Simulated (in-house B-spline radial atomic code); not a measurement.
# Co⁸⁺: ionisation energy by several methods

How far do functionals differ on the ionisation energy of Co⁸⁺? Each run solves Co⁸⁺ and then the next ion ([Ne] 3s2 3p6).

The numbers are computed with in-house B-spline radial atomic code version 1 (scalar-relativistic (X2C), several functionals, spin-polarised, exact exchange averaged over the configuration; spherical all-electron atom at the radial basis limit), except any that are marked as measured or tabulated.

**Experimental background.**

NIST Atomic Spectra Database reports: ionisation energy of Co⁸⁺ 186.14 ± 0.25 eV.

The runs below are set against these values where they give the same quantity.

### 1 The atom as given

- element: cobalt (Z = 27)
- charge: +8
- electrons: 19
- configuration: [Ar] 3d1
- nucleus: Fermi, rms radius 3.788 fm

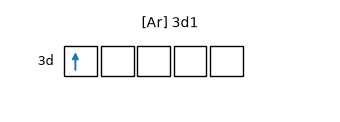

Occupation of the outer shells (arrows by Hund's rule).

Where spins are not typed, each open shell is filled with up spins first.

### 2 B3LYP, a global hybrid

Settings of the run:

```ini
Z = 27
electrons = 19.0
configuration = [Ar] 3d1
hamiltonian = x2c
method = b3lyp
spin_polarised = True
nucleus = fermi
rms_radius = 3.7875
mass_number = 59
atomic_mass = 58.933193524
speed_of_light = 137.035999084
exact_exchange = averaged over the configuration
```

Launch:

```bash
$ python run_scf.py task.json out
```

task.json lists these runs, among others, and the program works through them in turn.

Main fields of the result record, rounded:

```text
{
  "status": "converged",
  "scf [iteration, energy, orbital gradient]": [
    [1, -1363.20091794, 0.764],
    [2, -1371.06657245, 0.262],
    [3, -1371.83062833, 0.0931],
    [4, -1371.92816663, 0.0326],
    [5, -1371.93993393, 0.00962],
    [6, -1371.94133037, 0.000269],
    [7, -1371.94133108, 7.59e-06],
    [8, -1371.94133108, 4.13e-07],
    [9, -1371.94133108, 1.62e-08]
  ],
  "energy [hartree]": {"total": -1371.94133108, "kinetic": 1392.90282829, "nuclear": -3158.97237705, "coulomb": 448.129271395, "exact_exchange": -10.5163042287, "xc": -43.4847494729},
  "orbitals [hartree, bohr; first row names the columns]": [
    ["name", "occ", "eps", "<r>", "<r^2>", "<1/r>", "r_max"],
    ["1s up", 1.0, -287.02384, 0.055878, 0.0042123, 27.42, 0.036422],
    ["1s down", 1.0, -287.02378, 0.055877, 0.0042123, 27.42, 0.036422],
    ["2s up", 1.0, -40.507156, 0.25473, 0.076602, 5.8849, 0.21304],
    ["2s down", 1.0, -40.468262, 0.25455, 0.076487, 5.8892, 0.21296],
    ["2p up", 3.0, -35.66883, 0.22453, 0.061853, 5.7136, 0.17199],
    ["2p down", 3.0, -35.636653, 0.22431, 0.061721, 5.7178, 0.17191],
    ["3s up", 1.0, -10.107473, 0.71717, 0.58737, 1.9973, 0.64482],
    ["3s down", 1.0, -10.03266, 0.71837, 0.58939, 1.9924, 0.64529],
    ["3p up", 3.0, -8.6398886, 0.72893, 0.61537, 1.8832, 0.64389],
    ["3p down", 3.0, -8.5609791, 0.73068, 0.6184, 1.8774, 0.6446],
    ["3d up", 1.0, -6.4217881, 0.72052, 0.61667, 1.6945, 0.57574]
  ],
  "sum_r [bohr^k]": {"-1": 117.8738, "1": 8.502419, "2": 6.02698},
  "radius_at_0.001 [bohr]": 1.944,
  "radius_enclosing_fraction [bohr]": {"0.5": 0.345, "0.9": 0.93, "0.99": 1.392},
  "slater [hartree]": {
    "F0(3p up,3p up)": 1.2352,
    "F2(3p up,3p up)": 0.62596,
    "F0(3p up,3p down)": 1.2337,
    "F2(3p up,3p down)": 0.6253,
    "F0(3p up,3d up)": 1.2404,
    "F2(3p up,3d up)": 0.60885,
    "G1(3p up,3d up)": 0.72304,
    "G3(3p up,3d up)": 0.4581,
    "F0(3p down,3p down)": 1.2323,
    "F2(3p down,3p down)": 0.62464,
    "F0(3p down,3d up)": 1.239,
    "F2(3p down,3d up)": 0.60816,
    "F0(3d up,3d up)": 1.2603,
    "F2(3d up,3d up)": 0.62635,
    "F4(3d up,3d up)": 0.39929
  },
  "ionisation_energy [hartree]": 6.84822984
}
```

Run time: 0.57 s. Hardware: 1 thread, shared host.

The run also solves the next ion with the same method; the record keeps the difference, ionisation_energy. radius_at_0.001 is where the density falls to 0.001 electrons per bohr³.

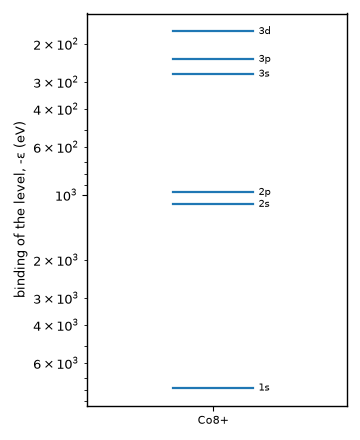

Orbital energies of this run on a logarithmic scale (up spins).

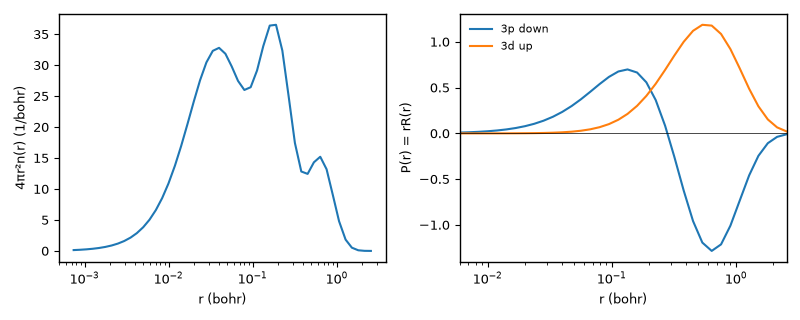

Radial density (left) and the radial functions of 3p down, 3d up (right).

Clear maxima of the radial density (full grid of the record): 0.040, 0.19, 0.64 bohr.

X-ray form factor of the spherical density:

| sinθ/λ (1/Å) | f (electrons) |
| --- | --- |
| 0 | 19.000 |
| 0.1 | 18.565 |
| 0.2 | 17.358 |
| 0.3 | 15.636 |
| 0.4 | 13.715 |
| 0.6 | 10.281 |
| 0.8 | 8.046 |
| 1 | 6.790 |
| 1.4 | 5.333 |
| 1.8 | 4.073 |
| 2.5 | 2.414 |
| 4 | 1.264 |
| 6 | 0.860 |

### 3 CAM-B3LYP, a range-separated hybrid

The settings differ from step 2 so:

```diff
@@ -4,3 +4,3 @@
 hamiltonian = x2c
-method = b3lyp
+method = camb3lyp
 spin_polarised = True
```

Main fields:

```text
{
  "status": "converged",
  "iterations": 9,
  "energy [hartree]": {"total": -1372.00406287, "kinetic": 1393.13006675, "nuclear": -3159.20011507, "coulomb": 448.055863481, "exact_exchange": -11.5165807578, "xc": -42.4732972768},
  "orbitals [hartree, bohr; first row names the columns]": [
    ["name", "occ", "eps", "<r>"],
    ["1s up", 1.0, -287.08749, 0.055871],
    ["1s down", 1.0, -287.08746, 0.055871],
    ["2s up", 1.0, -40.570485, 0.25472],
    ["2s down", 1.0, -40.531653, 0.25454],
    ["2p up", 3.0, -35.733528, 0.22452],
    ["2p down", 3.0, -35.7015, 0.22431],
    ["3s up", 1.0, -10.181815, 0.71728],
    ["3s down", 1.0, -10.106986, 0.7185],
    ["3p up", 3.0, -8.7134709, 0.729],
    ["3p down", 3.0, -8.6341348, 0.73074],
    ["3d up", 1.0, -6.4957817, 0.72072]
  ],
  "sum_r [bohr^k]": {"-1": 117.8825, "1": 8.503221, "2": 6.029073},
  "ionisation_energy [hartree]": 6.84593708
}
```

Run time: 0.94 s. Hardware: 1 thread, shared host.

### 4 ωB97X, a range-separated hybrid

The settings differ from step 3 so:

```diff
@@ -4,3 +4,3 @@
 hamiltonian = x2c
-method = camb3lyp
+method = wb97x
 spin_polarised = True
```

Main fields:

```text
{
  "status": "converged",
  "iterations": 9,
  "energy [hartree]": {"total": -1372.04890641, "kinetic": 1393.29326025, "nuclear": -3159.51620797, "coulomb": 448.193912264, "exact_exchange": -10.8400950154, "xc": -43.1797759424},
  "orbitals [hartree, bohr; first row names the columns]": [
    ["name", "occ", "eps", "<r>"],
    ["1s up", 1.0, -286.87071, 0.055865],
    ["1s down", 1.0, -286.87069, 0.055865],
    ["2s up", 1.0, -40.538335, 0.25461],
    ["2s down", 1.0, -40.502332, 0.25442],
    ["2p up", 3.0, -35.702866, 0.22451],
    ["2p down", 3.0, -35.673647, 0.22429],
    ["3s up", 1.0, -10.213036, 0.71642],
    ["3s down", 1.0, -10.142435, 0.71786],
    ["3p up", 3.0, -8.745032, 0.72753],
    ["3p down", 3.0, -8.6702381, 0.7295],
    ["3d up", 1.0, -6.5180054, 0.71764]
  ],
  "sum_r [bohr^k]": {"-1": 117.8946, "1": 8.490182, "2": 5.997837},
  "ionisation_energy [hartree]": 6.83193176
}
```

Run time: 0.96 s. Hardware: 1 thread, shared host.

### 5 BHandHLYP, a global hybrid

The settings differ from step 4 so:

```diff
@@ -4,3 +4,3 @@
 hamiltonian = x2c
-method = wb97x
+method = bhandhlyp
 spin_polarised = True
```

Main fields:

```text
{
  "status": "converged",
  "iterations": 9,
  "energy [hartree]": {"total": -1371.9697146, "kinetic": 1393.08595557, "nuclear": -3159.11535521, "coulomb": 447.907593185, "exact_exchange": -26.2972495585, "xc": -27.5506585785},
  "orbitals [hartree, bohr; first row names the columns]": [
    ["name", "occ", "eps", "<r>"],
    ["1s up", 1.0, -289.17208, 0.055861],
    ["1s down", 1.0, -289.17197, 0.055861],
    ["2s up", 1.0, -41.273103, 0.25422],
    ["2s down", 1.0, -41.228605, 0.25402],
    ["2p up", 3.0, -36.280555, 0.22427],
    ["2p down", 3.0, -36.240278, 0.224],
    ["3s up", 1.0, -10.387678, 0.71676],
    ["3s down", 1.0, -10.298802, 0.71804],
    ["3p up", 3.0, -8.8280059, 0.7296],
    ["3p down", 3.0, -8.7277899, 0.73163],
    ["3d up", 1.0, -6.5915544, 0.72079]
  ],
  "sum_r [bohr^k]": {"-1": 117.8791, "1": 8.504037, "2": 6.029023},
  "ionisation_energy [hartree]": 6.84023171
}
```

Wall time 0.49 s (1 thread, shared host).

### 6 HSE06, a range-separated hybrid

The settings differ from step 5 so:

```diff
@@ -4,3 +4,3 @@
 hamiltonian = x2c
-method = bhandhlyp
+method = hse06
 spin_polarised = True
```

Main fields:

```text
{
  "status": "converged",
  "iterations": 9,
  "energy [hartree]": {"total": -1371.74244543, "kinetic": 1392.88264989, "nuclear": -3158.89061392, "coulomb": 448.053775971, "exact_exchange": -12.8677449216, "xc": -40.9205124517},
  "orbitals [hartree, bohr; first row names the columns]": [
    ["name", "occ", "eps", "<r>"],
    ["1s up", 1.0, -287.33315, 0.055866],
    ["1s down", 1.0, -287.33323, 0.055866],
    ["2s up", 1.0, -40.613803, 0.25451],
    ["2s down", 1.0, -40.574467, 0.25434],
    ["2p up", 3.0, -35.733708, 0.22446],
    ["2p down", 3.0, -35.700513, 0.22425],
    ["3s up", 1.0, -10.145107, 0.71685],
    ["3s down", 1.0, -10.068358, 0.71807],
    ["3p up", 3.0, -8.6556197, 0.729],
    ["3p down", 3.0, -8.5739696, 0.73077],
    ["3d up", 1.0, -6.427263, 0.72061]
  ],
  "sum_r [bohr^k]": {"-1": 117.8712, "1": 8.501559, "2": 6.022166},
  "ionisation_energy [hartree]": 6.83942578
}
```

Wall time 0.88 s (1 thread, shared host).

### 7 The ladder

| method | rung | total energy (hartree) | ΔSCF (eV) | −ε highest (eV) | ΔSCF less tabulated (eV) |
| --- | --- | --- | --- | --- | --- |
| B3LYP | global hybrid | -1371.9413 | 186.35 | 174.75 (3d up) | +0.21 |
| BHandHLYP | global hybrid | -1371.9697 | 186.13 | 179.37 (3d up) | -0.01 |
| CAM-B3LYP | range-separated hybrid | -1372.0041 | 186.29 | 176.76 (3d up) | +0.15 |
| ωB97X | range-separated hybrid | -1372.0489 | 185.91 | 177.36 (3d up) | -0.23 |
| HSE06 | range-separated hybrid | -1371.7424 | 186.11 | 174.89 (3d up) | -0.03 |

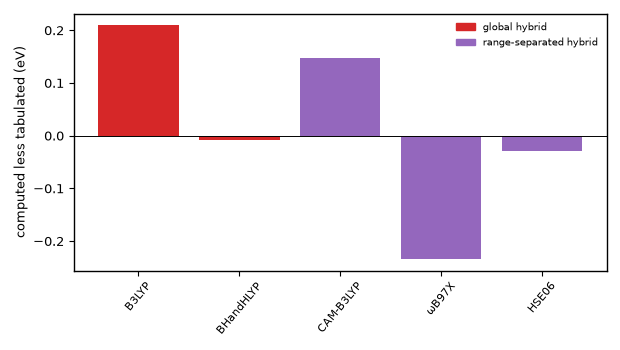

Error of each method against the tabulated value; one colour a rung.

What this shows: Tables give 186.14 ± 0.25 eV (measured; NIST Atomic Spectra Database) for the ionisation energy. BHandHLYP misses by -0.01 eV, the least, and ωB97X by -0.23 eV (0.13 %), the most. The table's own uncertainty is as large as these misses, so the order means little. Relativistic terms that these runs lack can be as large as the gaps between close methods, so the nearest may be so by luck. Open shells are averaged (over orientations, and over spins where the run is restricted), while tables refer to the lowest levels.

What each method cost (CPU seconds, one thread, shared host; runs marked * also made radial tables):

| method | CPU time | miss (eV) |
| --- | --- | --- |
| BHandHLYP | 0.49 s | -0.01 |
| B3LYP* | 0.57 s | +0.21 |
| HSE06 | 0.88 s | -0.03 |
| CAM-B3LYP | 0.94 s | +0.15 |
| ωB97X | 0.96 s | -0.23 |
